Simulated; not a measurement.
# Atomic motion in the optical modes of MgI₂

MgI₂ in the trigonal space group P3̄m1; a = 4.140 Å and c = 6.880 Å. The arrows show how the atoms move in three of the vibrations at the zone centre; half a period later all arrows turn round. Modes computed with LDA by linear response (a plane-wave cutoff of 420 eV and 6 × 6 × 4 k-points).

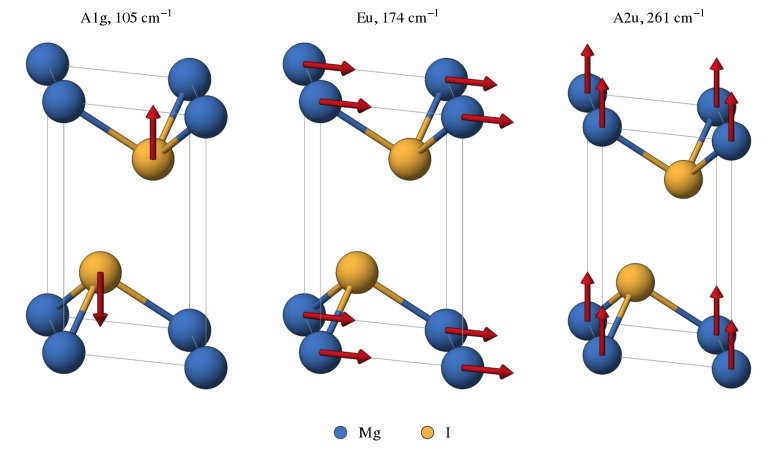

The A1g mode at 105 cm⁻¹: the Mg atom stays at rest and the I atoms move. It absorbs no infrared light. The Eu mode at 174 cm⁻¹ is twofold, so the motion can also point elsewhere; in it Mg has 91 % of the kinetic energy. The A2u mode at 261 cm⁻¹: Mg has 91 % of the kinetic energy. It absorbs infrared light. For polar vibrations these are the transverse frequencies; the longitudinal partner, which the crystal's own electric field lifts, lies higher.

Measured cost: 59 s on 4 threads of Arm Neoverse V2, shared host (DFPT phonons, LDA, MgI2, 3 atoms, k-mesh 6×6×4, cutoff 420 eV).
